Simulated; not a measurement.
# BSiGeH (singlet): PBE, r2SCAN, PBE0, B3LYP, wB97M-V, B2PLYP, RPA-PBE over vertical spin and charge gaps, cc-pVTZ

Aim: run BSiGeH (singlet) with these functionals over vertical spin and charge gaps, and hold them against the top wave-function level at the same points.

The runs use an electronic-structure code, Gaussian basis; cc-pVTZ, all electrons in the functionals, frozen cores in the correlation of double hybrids and RPA.

The runs, in order: PBE, r2SCAN, PBE0, B3LYP, wB97M-V, B2PLYP, RPA-PBE, at charge 0, singlet; charge 1, doublet.

3 further runs of the same task are left out: 3 set aside as unsound or not needed.

## 1. The geometry

The geometry is a PBE0/def2-TZVP stationary point (not a proven minimum). No spin-orbit coupling is included. The filled d shell of Ge may be among the frozen orbitals whatever the setting's name suggests; the logs give the count.

4 atoms, charge 0, spin multiplicity 1.

Atoms are counted from 1 here; the program's logs count them from 0.

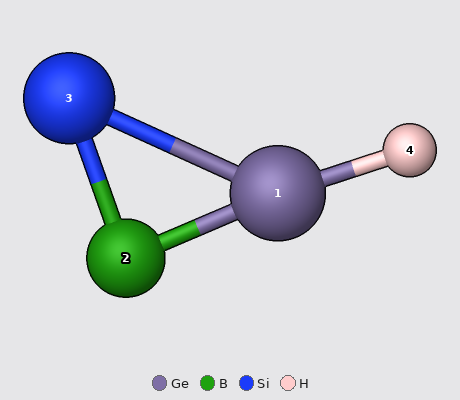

The geometry (germanium purple, boron green, silicon blue, hydrogen pink); atoms are numbered from 1 in the order of the file.

No dispersion term is added; wB97M-V holds VV10 nonlocal correlation. B3LYP takes the VWN-RPA correlation.

The geometry shown and the zero of energy belong to the point charge 0, singlet. The yardstick, UCCSD(T), and other wave-function levels (R restricted, U unrestricted, valence and pair active spaces) come from earlier runs.

## 2. PBE, charge 0, singlet

in.yaml

```yaml
crystal:
  periodic: [false, false, false]
  atoms:
    - {symbol: Ge, position_ang: [0.000000, -0.055980, 0.745454]}
    - {symbol: B, position_ang: [0.000000, 1.181124, -0.592218]}
    - {symbol: Si, position_ang: [0.000000, -0.274288, -1.770241]}
    - {symbol: H, position_ang: [0.000000, -0.991342, 1.955236]}
basis:
  gaussian: {orbitals: cc-pVTZ}
magnetization: {spin_polarized: true, initial_magnetization: 0}
hamiltonian: {xc: {name: PBE}}
output: {orbitals: {seedname: orbitals}}
```

Command:

```sh
> dft run in.yaml --threads 1 --pin off --events-out ev --progress --plain --max-ram 4096MiB --backend cpu
```

The program printed:

```text
Functional definition: PBE
  name "PBE"
  cite "Perdew, Burke & Ernzerhof, Phys. Rev. Lett. 77, 3865 (1996) doi:10.1103/PhysRevLett.77.3865"
  parent pbe
  parameter kappa = 0.804
  parameter beta = 0.06672455060314922
  exchange = pbe_x(kappa = kappa, mu = beta*pi^2/3)
  correlation = pbe_c(beta = beta)
904 factors; their error is unknown
mean field evaluation 1: about -65062.5548 eV, gradient 4.1e1 eV
mean field evaluation 2: about -65015.5839 eV, gradient 7.5e1 eV
mean field evaluation 4: about -65069.0986 eV, gradient 2.0e1 eV
mean field evaluation 8: about -65072.5529 eV, gradient 2.1e-1 eV
mean field evaluation 16: about -65072.5243 eV, gradient 8.4e-5 eV
mean field -65072.52427220 eV, -2391.3711592622 hartree, gradient 1.1e-5 eV, S^2 0.000000; 1 other end points of the search recorded, 0 dependent functions left out
reference -65072.52430273 eV, -2391.3711603841 hartree; 26, 26 occupied and 95, 95 virtual orbitals, 904 factors
Total energy: -65072.52430273 eV, -2391.3711603841 hartree
```

Run time: 3.8 s. Hardware: 1 thread of AMD EPYC 7R13, shared host.

From the report: ⟨S²⟩ of the determinant 0.000 (pure singlet: 0.00).

## 3. PBE, charge 1, doublet

in.yaml, as its differences from that of step 2:

```diff
@@ -9,3 +9,4 @@
   gaussian: {orbitals: cc-pVTZ}
-magnetization: {spin_polarized: true, initial_magnetization: 0}
+total_charge: 1
+magnetization: {spin_polarized: true, initial_magnetization: 1}
 hamiltonian: {xc: {name: PBE}}
```

Command:

```sh
> dft run in.yaml --threads 2 --pin off --events-out ev --progress --plain --max-ram 24576MiB --backend cuda --devices 0, --max-vram 18GiB
```

The program printed:

```text
Functional definition: PBE
  name "PBE"
  cite "Perdew, Burke & Ernzerhof, Phys. Rev. Lett. 77, 3865 (1996) doi:10.1103/PhysRevLett.77.3865"
  parent pbe
  parameter kappa = 0.804
  parameter beta = 0.06672455060314922
  exchange = pbe_x(kappa = kappa, mu = beta*pi^2/3)
  correlation = pbe_c(beta = beta)
904 factors; their error is unknown
mean field evaluation 1: about -65049.7228 eV, gradient 4.8e1 eV
mean field evaluation 2: about -65000.4672 eV, gradient 7.3e1 eV
mean field evaluation 4: about -65058.1150 eV, gradient 2.9e1 eV
mean field evaluation 8: about -65064.2705 eV, gradient 3.1e-1 eV
mean field evaluation 16: about -65064.2427 eV, gradient 9.0e-4 eV
mean field evaluation 32: about -65063.5927 eV, gradient 3.6e-2 eV
mean field -65064.24265561 eV, -2391.0668154662 hartree, gradient 1.6e-5 eV, S^2 0.755600; 7 other end points of the search recorded, 0 dependent functions left out
reference -65064.24269079 eV, -2391.0668167587 hartree; 26, 25 occupied and 95, 96 virtual orbitals, 904 factors
Total energy: -65064.24269079 eV, -2391.0668167587 hartree
```

It took 13 s on 1 × H100 (card shared with other runs) with 2 threads of AMD EPYC 7R13, shared host; peak host memory 0.78 GiB.

From the report: ⟨S²⟩ of the determinant 0.756 (pure doublet: 0.75).

From charge 0, singlet: +191.0 kcal/mol.

## 4. r2SCAN, charge 0, singlet

in.yaml, as its differences from that of step 3:

```diff
@@ -9,5 +9,3 @@
   gaussian: {orbitals: cc-pVTZ}
-total_charge: 1
-magnetization: {spin_polarized: true, initial_magnetization: 1}
-hamiltonian: {xc: {name: PBE}}
-output: {orbitals: {seedname: orbitals}}
+magnetization: {spin_polarized: true, initial_magnetization: 0}
+hamiltonian: {xc: {name: r2SCAN}}
```

Command:

```sh
> dft run in.yaml --threads 1 --pin off --events-out ev --progress --plain --max-ram 4096MiB --backend cpu
```

The program printed:

```text
Functional definition: r2SCAN
  name "r2SCAN"
  cite "Furness, Kaplan, Ning, Perdew & Sun, J. Phys. Chem. Lett. 11, 8208 (2020) doi:10.1021/acs.jpclett.0c02405"
  cite "Furness, Kaplan, Ning, Perdew & Sun, J. Phys. Chem. Lett. 11, 9248 (2020) doi:10.1021/acs.jpclett.0c03077"
  parent r2scan
  parameter k0 = 0.174
  parameter k1 = 0.065
  parameter a1 = 4.9479
  exchange = r2scan_x(k0 = k0, k1 = k1, a1 = a1)
  correlation = r2scan_c
904 factors; their error is unknown
mean field evaluation 1: about -65077.2964 eV, gradient 3.5e1 eV
mean field evaluation 2: about -65044.3164 eV, gradient 6.6e1 eV
mean field evaluation 4: about -65083.0573 eV, gradient 1.3e1 eV
mean field evaluation 8: about -65084.5774 eV, gradient 1.3e-1 eV
mean field evaluation 16: about -65084.5522 eV, gradient 1.4e-4 eV
mean field evaluation 32: about -65083.4134 eV, gradient 4.9e0 eV
mean field -65084.55223884 eV, -2391.8131788833 hartree, gradient 2.2e-5 eV, S^2 0.000000; 3 other end points of the search recorded, 0 dependent functions left out
reference -65084.55225104 eV, -2391.8131793317 hartree; 26, 26 occupied and 95, 95 virtual orbitals, 904 factors
Total energy: -65084.55225104 eV, -2391.8131793317 hartree
```

Wall time 21 s (1 thread of AMD EPYC 7R13, shared host); peak memory 0.32 GiB.

From the report: ⟨S²⟩ of the determinant 0.000 (pure singlet: 0.00).

## 5. r2SCAN, charge 1, doublet

in.yaml, as its differences from that of step 4:

```diff
@@ -9,3 +9,4 @@
   gaussian: {orbitals: cc-pVTZ}
-magnetization: {spin_polarized: true, initial_magnetization: 0}
+total_charge: 1
+magnetization: {spin_polarized: true, initial_magnetization: 1}
 hamiltonian: {xc: {name: r2SCAN}}
```

Command:

```sh
> dft run in.yaml --threads 2 --pin off --events-out ev --progress --plain --max-ram 24576MiB --backend cuda --devices 0, --max-vram 18GiB
```

The program printed:

```text
Functional definition: r2SCAN
  name "r2SCAN"
  cite "Furness, Kaplan, Ning, Perdew & Sun, J. Phys. Chem. Lett. 11, 8208 (2020) doi:10.1021/acs.jpclett.0c02405"
  cite "Furness, Kaplan, Ning, Perdew & Sun, J. Phys. Chem. Lett. 11, 9248 (2020) doi:10.1021/acs.jpclett.0c03077"
  parent r2scan
  parameter k0 = 0.174
  parameter k1 = 0.065
  parameter a1 = 4.9479
  exchange = r2scan_x(k0 = k0, k1 = k1, a1 = a1)
  correlation = r2scan_c
904 factors; their error is unknown
mean field evaluation 1: about -65065.1225 eV, gradient 4.1e1 eV
mean field evaluation 2: about -65028.6619 eV, gradient 6.6e1 eV
mean field evaluation 4: about -65073.0505 eV, gradient 2.0e1 eV
mean field evaluation 8: about -65076.2919 eV, gradient 2.5e-1 eV
mean field evaluation 16: about -65076.2692 eV, gradient 1.0e-2 eV
mean field evaluation 32: about -65075.1609 eV, gradient 6.5e0 eV
mean field evaluation 64: about -65076.2270 eV, gradient 7.7e-1 eV
mean field -65076.26925854 eV, -2391.5087849718 hartree, gradient 6.6e-6 eV, S^2 0.762038; 8 other end points of the search recorded, 0 dependent functions left out
reference -65076.26927210 eV, -2391.5087854701 hartree; 26, 25 occupied and 95, 96 virtual orbitals, 904 factors
Total energy: -65076.26927210 eV, -2391.5087854701 hartree
```

Wall time 9.5 s (1 × H100 (card shared with other runs) with 2 threads of AMD EPYC 7R13, shared host); peak host memory 0.8 GiB.

From the report: ⟨S²⟩ of the determinant 0.762 (pure doublet: 0.75).

From charge 0, singlet: +191.0 kcal/mol.

## 6. PBE0, charge 0, singlet

in.yaml, as its differences from that of step 5:

```diff
@@ -9,4 +9,4 @@
   gaussian: {orbitals: cc-pVTZ}
-total_charge: 1
-magnetization: {spin_polarized: true, initial_magnetization: 1}
-hamiltonian: {xc: {name: r2SCAN}}
+magnetization: {spin_polarized: true, initial_magnetization: 0}
+hamiltonian: {xc: {name: PBE0}}
+output: {orbitals: {seedname: orbitals}}
```

Command:

```sh
> dft run in.yaml --threads 1 --pin off --events-out ev --progress --plain --max-ram 4096MiB --backend cpu
```

The program printed:

```text
Functional definition: PBE0
  name "PBE0"
  cite "Adamo & Barone, J. Chem. Phys. 110, 6158 (1999) doi:10.1063/1.478522"
  cite "Perdew, Burke & Ernzerhof, Phys. Rev. Lett. 77, 3865 (1996) doi:10.1103/PhysRevLett.77.3865"
  parent pbe
  parameter a = 0.25
  parameter kappa = 0.804
  parameter beta = 0.06672455060314922
  exchange = (1 - a)*pbe_x(kappa = kappa, mu = beta*pi^2/3) + a*exact_x
  correlation = pbe_c(beta = beta)
970 factors; their error is unknown
mean field evaluation 1: about -65068.9062 eV, gradient 3.0e1 eV
mean field evaluation 2: about -65051.3454 eV, gradient 5.2e1 eV
mean field evaluation 4: about -65074.0663 eV, gradient 5.8e0 eV
mean field evaluation 8: about -65074.3219 eV, gradient 1.7e-1 eV
mean field evaluation 16: about -65074.5605 eV, gradient 1.2e-4 eV
mean field -65074.56047640 eV, -2391.4459883863 hartree, gradient 2.3e-5 eV, S^2 0.000000; 1 other end points of the search recorded, 0 dependent functions left out
reference -65074.56049936 eV, -2391.4459892302 hartree; 26, 26 occupied and 95, 95 virtual orbitals, 970 factors
Total energy: -65074.56049936 eV, -2391.4459892302 hartree
```

Wall time 6.5 s (1 thread of AMD EPYC 7R13, shared host); peak memory 0.34 GiB.

From the report: ⟨S²⟩ of the determinant 0.000 (pure singlet: 0.00).

## 7. PBE0, charge 1, doublet

in.yaml, as its differences from that of step 6:

```diff
@@ -9,3 +9,4 @@
   gaussian: {orbitals: cc-pVTZ}
-magnetization: {spin_polarized: true, initial_magnetization: 0}
+total_charge: 1
+magnetization: {spin_polarized: true, initial_magnetization: 1}
 hamiltonian: {xc: {name: PBE0}}
```

Command:

```sh
> dft run in.yaml --threads 2 --pin off --events-out ev --progress --plain --max-ram 24576MiB --backend cuda --devices 0, --max-vram 18GiB
```

The program printed:

```text
Functional definition: PBE0
  name "PBE0"
  cite "Adamo & Barone, J. Chem. Phys. 110, 6158 (1999) doi:10.1063/1.478522"
  cite "Perdew, Burke & Ernzerhof, Phys. Rev. Lett. 77, 3865 (1996) doi:10.1103/PhysRevLett.77.3865"
  parent pbe
  parameter a = 0.25
  parameter kappa = 0.804
  parameter beta = 0.06672455060314922
  exchange = (1 - a)*pbe_x(kappa = kappa, mu = beta*pi^2/3) + a*exact_x
  correlation = pbe_c(beta = beta)
970 factors; their error is unknown
mean field evaluation 1: about -65057.3870 eV, gradient 3.7e1 eV
mean field evaluation 2: about -65038.6600 eV, gradient 5.3e1 eV
mean field evaluation 4: about -65065.5869 eV, gradient 7.6e0 eV
mean field evaluation 8: about -65066.0197 eV, gradient 1.4e-1 eV
mean field evaluation 16: about -65066.2578 eV, gradient 5.8e-3 eV
mean field evaluation 32: about -65066.2578 eV, gradient 5.4e-6 eV
mean field -65066.25783060 eV, -2391.1408717810 hartree, gradient 5.4e-6 eV, S^2 0.759990; 5 other end points of the search recorded, 0 dependent functions left out
reference -65066.25785701 eV, -2391.1408727515 hartree; 26, 25 occupied and 95, 96 virtual orbitals, 970 factors
Total energy: -65066.25785701 eV, -2391.1408727515 hartree
```

Run time: 14 s. Hardware: 1 × H100 (card shared with other runs) with 2 threads of AMD EPYC 7R13, shared host; peak host memory 0.79 GiB.

From the report: ⟨S²⟩ of the determinant 0.760 (pure doublet: 0.75).

From charge 0, singlet: +191.5 kcal/mol.

## 8. B3LYP, charge 0, singlet

in.yaml, as its differences from that of step 7:

```diff
@@ -9,5 +9,3 @@
   gaussian: {orbitals: cc-pVTZ}
-total_charge: 1
-magnetization: {spin_polarized: true, initial_magnetization: 1}
-hamiltonian: {xc: {name: PBE0}}
-output: {orbitals: {seedname: orbitals}}
+magnetization: {spin_polarized: true, initial_magnetization: 0}
+hamiltonian: {xc: {name: B3LYP}}
```

Command:

```sh
> dft run in.yaml --threads 1 --pin off --events-out ev --progress --plain --max-ram 4096MiB --backend cpu
```

The program printed:

```text
Functional definition: B3LYP
  name "B3LYP"
  cite "Stephens, Devlin, Chabalowski & Frisch, J. Phys. Chem. 98, 11623 (1994) doi:10.1021/j100096a001"
  cite "Becke, Phys. Rev. A 38, 3098 (1988) doi:10.1103/PhysRevA.38.3098"
  cite "Lee, Yang & Parr, Phys. Rev. B 37, 785 (1988) doi:10.1103/PhysRevB.37.785"
  cite "Vosko, Wilk & Nusair, Can. J. Phys. 58, 1200 (1980) doi:10.1139/p80-159"
  parameter a0 = 0.2
  parameter ax = 0.72
  parameter ac = 0.81
  exchange = (1 - a0 - ax)*slater_x + ax*b88_x + a0*exact_x
  correlation = (1 - ac)*vwn_rpa_c + ac*lyp_c
970 factors; their error is unknown
mean field evaluation 1: about -65080.8451 eV, gradient 3.4e1 eV
mean field evaluation 2: about -65056.0823 eV, gradient 6.0e1 eV
mean field evaluation 4: about -65087.0084 eV, gradient 8.6e0 eV
mean field evaluation 8: about -65087.6054 eV, gradient 7.7e-2 eV
mean field evaluation 16: about -65087.7898 eV, gradient 2.8e-5 eV
mean field -65087.78980438 eV, -2391.9321572223 hartree, gradient 2.8e-5 eV, S^2 0.000000; 1 other end points of the search recorded, 0 dependent functions left out
reference -65087.79000639 eV, -2391.9321646464 hartree; 26, 26 occupied and 95, 95 virtual orbitals, 970 factors
Total energy: -65087.79000639 eV, -2391.9321646464 hartree
```

It took 5.5 s on 1 thread of AMD EPYC 7R13, shared host; peak memory 0.34 GiB.

From the report: ⟨S²⟩ of the determinant 0.000 (pure singlet: 0.00).

## 9. B3LYP, charge 1, doublet

in.yaml, as its differences from that of step 8:

```diff
@@ -9,3 +9,4 @@
   gaussian: {orbitals: cc-pVTZ}
-magnetization: {spin_polarized: true, initial_magnetization: 0}
+total_charge: 1
+magnetization: {spin_polarized: true, initial_magnetization: 1}
 hamiltonian: {xc: {name: B3LYP}}
```

Command:

```sh
> dft run in.yaml --threads 2 --pin off --events-out ev --progress --plain --max-ram 24576MiB --backend cuda --devices 0, --max-vram 18GiB
```

The program printed:

```text
Functional definition: B3LYP
  name "B3LYP"
  cite "Stephens, Devlin, Chabalowski & Frisch, J. Phys. Chem. 98, 11623 (1994) doi:10.1021/j100096a001"
  cite "Becke, Phys. Rev. A 38, 3098 (1988) doi:10.1103/PhysRevA.38.3098"
  cite "Lee, Yang & Parr, Phys. Rev. B 37, 785 (1988) doi:10.1103/PhysRevB.37.785"
  cite "Vosko, Wilk & Nusair, Can. J. Phys. 58, 1200 (1980) doi:10.1139/p80-159"
  parameter a0 = 0.2
  parameter ax = 0.72
  parameter ac = 0.81
  exchange = (1 - a0 - ax)*slater_x + ax*b88_x + a0*exact_x
  correlation = (1 - ac)*vwn_rpa_c + ac*lyp_c
970 factors; their error is unknown
mean field evaluation 1: about -65068.9681 eV, gradient 4.0e1 eV
mean field evaluation 2: about -65043.1075 eV, gradient 5.9e1 eV
mean field evaluation 4: about -65078.3249 eV, gradient 1.1e1 eV
mean field evaluation 8: about -65079.2600 eV, gradient 1.6e-1 eV
mean field evaluation 16: about -65079.4456 eV, gradient 3.9e-3 eV
mean field evaluation 32: about -65079.1167 eV, gradient 3.2e0 eV
mean field -65079.44561228 eV, -2391.6255138188 hartree, gradient 5.8e-6 eV, S^2 0.756978; 3 other end points of the search recorded, 0 dependent functions left out
reference -65079.44582808 eV, -2391.6255217494 hartree; 26, 25 occupied and 95, 96 virtual orbitals, 970 factors
Total energy: -65079.44582808 eV, -2391.6255217494 hartree
```

Run time: 8.5 s. Hardware: 1 × H100 (card shared with other runs) with 2 threads of AMD EPYC 7R13, shared host; peak host memory 0.78 GiB.

From the report: ⟨S²⟩ of the determinant 0.757 (pure doublet: 0.75).

From charge 0, singlet: +192.4 kcal/mol.

## 10. wB97M-V, charge 0, singlet

in.yaml, as its differences from that of step 9:

```diff
@@ -9,4 +9,4 @@
   gaussian: {orbitals: cc-pVTZ}
-total_charge: 1
-magnetization: {spin_polarized: true, initial_magnetization: 1}
-hamiltonian: {xc: {name: B3LYP}}
+magnetization: {spin_polarized: true, initial_magnetization: 0}
+hamiltonian: {xc: {name: wB97M-V}}
+output: {orbitals: {seedname: orbitals}}
```

Command:

```sh
> dft run in.yaml --threads 1 --pin off --events-out ev --progress --plain --max-ram 4096MiB --backend cpu
```

The program printed:

```text
Functional definition: wB97M-V
  name "wB97M-V"
  cite "Mardirossian & Head-Gordon, J. Chem. Phys. 144, 214110 (2016) doi:10.1063/1.4952647"
  cite "Becke, J. Chem. Phys. 107, 8554 (1997) doi:10.1063/1.475007"
  cite "Vydrov & Van Voorhis, J. Chem. Phys. 133, 244103 (2010) doi:10.1063/1.3521275"
  # Of w^i u^j: cxij and so on, Table III.
  parameter omega = 0.3/bohr
  parameter cx = 0.15
  parameter cx01 = 1.007
  parameter cx10 = 0.259
  parameter css00 = 0.443
  parameter css04 = -1.437
  parameter css10 = -4.535
  parameter css20 = -3.390
  parameter css43 = 4.278
  parameter cos00 = 1.000
  parameter cos10 = 1.358
  parameter cos20 = 2.924
  parameter cos21 = -8.812
  parameter cos60 = -1.390
  parameter cos61 = 9.142
  parameter b = 6.0
  parameter c = 0.01
  gx(w, u) = 1 - cx + cx01*u + cx10*w
  gss(w, u) = css00 + css04*u^4 + css10*w + css20*w^2 + css43*w^4*u^3
  gos(w, u) = cos00 + cos10*w + (cos20 + cos21*u)*w^2 + (cos60 + cos61*u)*w^6
  exchange = spin_sum(e_x_unif_sr(omega)*gx(b97_w, b97_u_x)) + cx*exact_x_sr(omega) + exact_x_lr(omega)
  correlation = spin_sum(e_c_pw_mod_same_spin*gss(b97_w, b97_u_same))
      + integral(e_c_pw_mod_opposite_spin*gos(b97_w_opposite, b97_u_opposite)) + vv10(b, c)
963 factors; their error is unknown
182 factors; integrals over basis functions are off by at most 2.8e-5 eV
mean field evaluation 1: about -65079.7280 eV, gradient 1.9e1 eV
mean field evaluation 2: about -65079.0479 eV, gradient 2.1e1 eV
mean field evaluation 4: about -65081.8225 eV, gradient 8.0e-1 eV
mean field evaluation 8: about -65081.8320 eV, gradient 3.9e-2 eV
mean field evaluation 16: about -65081.9640 eV, gradient 6.5e-4 eV
mean field -65081.96404527 eV, -2391.7180645239 hartree, gradient 6.6e-5 eV, S^2 0.000000; 1 other end points of the search recorded, 0 dependent functions left out
reference -65081.96408258 eV, -2391.7180658952 hartree; 26, 26 occupied and 95, 95 virtual orbitals, 963 factors
Total energy: -65081.96408258 eV, -2391.7180658952 hartree
```

Run time: 18 s. Hardware: 1 thread of AMD EPYC 7R13, shared host; peak memory 0.49 GiB.

From the report: ⟨S²⟩ of the determinant 0.000 (pure singlet: 0.00).

## 11. wB97M-V, charge 1, doublet

in.yaml, as its differences from that of step 10:

```diff
@@ -9,3 +9,4 @@
   gaussian: {orbitals: cc-pVTZ}
-magnetization: {spin_polarized: true, initial_magnetization: 0}
+total_charge: 1
+magnetization: {spin_polarized: true, initial_magnetization: 1}
 hamiltonian: {xc: {name: wB97M-V}}
```

Command:

```sh
> dft run in.yaml --threads 2 --pin off --events-out ev --progress --plain --max-ram 24576MiB --backend cuda --devices 0, --max-vram 18GiB
```

The program printed:

```text
Functional definition: wB97M-V
  name "wB97M-V"
  cite "Mardirossian & Head-Gordon, J. Chem. Phys. 144, 214110 (2016) doi:10.1063/1.4952647"
  cite "Becke, J. Chem. Phys. 107, 8554 (1997) doi:10.1063/1.475007"
  cite "Vydrov & Van Voorhis, J. Chem. Phys. 133, 244103 (2010) doi:10.1063/1.3521275"
  # Of w^i u^j: cxij and so on, Table III.
  parameter omega = 0.3/bohr
  parameter cx = 0.15
  parameter cx01 = 1.007
  parameter cx10 = 0.259
  parameter css00 = 0.443
  parameter css04 = -1.437
  parameter css10 = -4.535
  parameter css20 = -3.390
  parameter css43 = 4.278
  parameter cos00 = 1.000
  parameter cos10 = 1.358
  parameter cos20 = 2.924
  parameter cos21 = -8.812
  parameter cos60 = -1.390
  parameter cos61 = 9.142
  parameter b = 6.0
  parameter c = 0.01
  gx(w, u) = 1 - cx + cx01*u + cx10*w
  gss(w, u) = css00 + css04*u^4 + css10*w + css20*w^2 + css43*w^4*u^3
  gos(w, u) = cos00 + cos10*w + (cos20 + cos21*u)*w^2 + (cos60 + cos61*u)*w^6
  exchange = spin_sum(e_x_unif_sr(omega)*gx(b97_w, b97_u_x)) + cx*exact_x_sr(omega) + exact_x_lr(omega)
  correlation = spin_sum(e_c_pw_mod_same_spin*gss(b97_w, b97_u_same))
      + integral(e_c_pw_mod_opposite_spin*gos(b97_w_opposite, b97_u_opposite)) + vv10(b, c)
963 factors; their error is unknown
182 factors; integrals over basis functions are off by at most 2.8e-5 eV
mean field evaluation 1: about -65069.5849 eV, gradient 2.5e1 eV
mean field evaluation 2: about -65069.4690 eV, gradient 2.3e1 eV
mean field evaluation 4: about -65073.4752 eV, gradient 9.1e-1 eV
mean field evaluation 8: about -65073.4883 eV, gradient 1.1e-1 eV
mean field evaluation 16: about -65073.6220 eV, gradient 5.5e-3 eV
mean field evaluation 32: about -65073.6220 eV, gradient 1.6e-5 eV
mean field -65073.62200869 eV, -2391.4115003342 hartree, gradient 1.6e-5 eV, S^2 0.756722; 3 other end points of the search recorded, 0 dependent functions left out
reference -65073.62204850 eV, -2391.4115017971 hartree; 26, 25 occupied and 95, 96 virtual orbitals, 963 factors
Total energy: -65073.62204850 eV, -2391.4115017971 hartree
```

It took 16 s on 1 × H100 (card shared with other runs) with 2 threads of AMD EPYC 7R13, shared host; peak host memory 0.9 GiB.

From the report: ⟨S²⟩ of the determinant 0.757 (pure doublet: 0.75).

From charge 0, singlet: +192.4 kcal/mol.

(Continued in part 2 of 2.)
